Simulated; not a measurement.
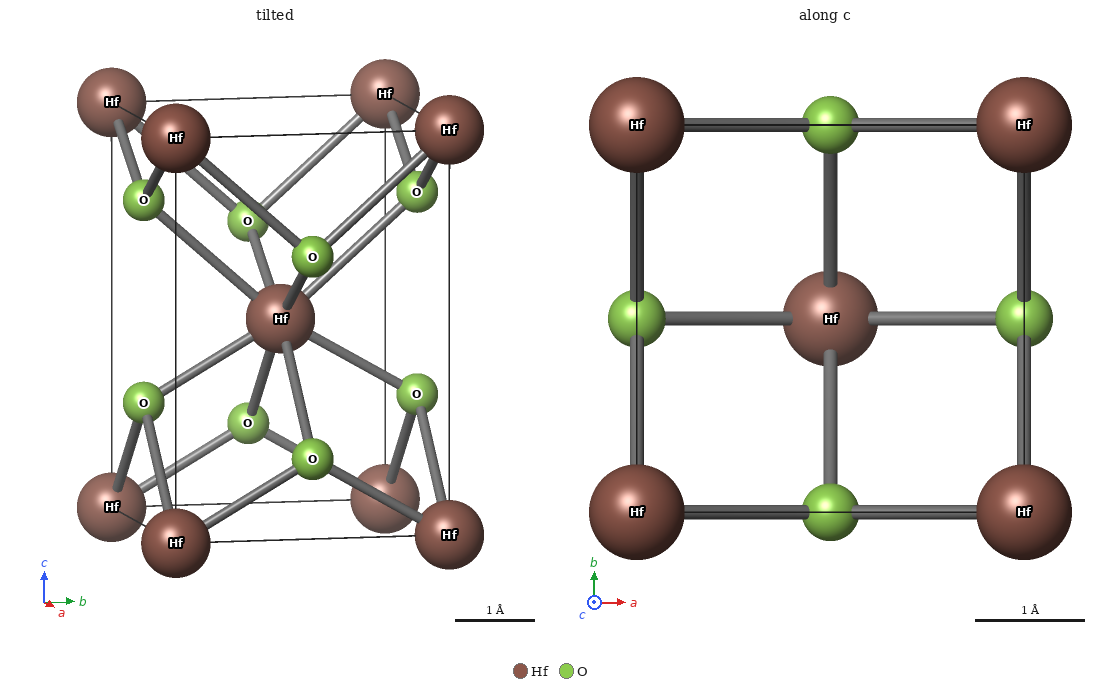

Structure drawing (ball-and-stick), viewed slightly off an axis and along the c axis. The wireframe shows the conventional unit cell.

HfO$_{2}$, space group P4_2/nmc (No. 137), a = 3.56 Å, b = 3.56 Å, c = 5.17 Å, α = 90.00°, β = 90.00°, γ = 90.00°.

Run with an electronic-structure code, DFT r2SCAN, scalar-relativistic, plane waves, PAW and these settings: E_cut = 500 eV, a 6×6×6 grid in reciprocal space, Gaussian smearing of 0.02 eV, no spin polarisation.

Question: Classify it as metallic or gapped, with the value.

Answer: An insulator at this level, with a gap of 5.31 eV on the k-mesh (the true edges may lie between mesh points, so the gap can be somewhat smaller).

Question: Would the cell expand or shrink if it could?

Answer: The computed pressure is 4.1 GPa (compressed: it would expand).

It goes back to a structure listed in the Materials Project. Earlier steps of the study may have refined or changed the cell and positions. It went into a calculation with the program.

At this level of theory the cell isn't at rest (compressed, at 4 GPa), so its distances can differ from those at equilibrium, the more so the softer the solid.

Run time: the r2SCAN single point behind this (6 atoms in its input) took 12 s of wall time on one thread of Intel Xeon Platinum 8488C (Sapphire Rapids), with a peak memory of 0.59 GiB. Command: `dft run input.yaml --threads 1 --pin off --max-ram 2560MiB --backend cpu --events-out ev --progress --plain --runs-dir out`. The host was shared, so the time is rough. The program was a development build.
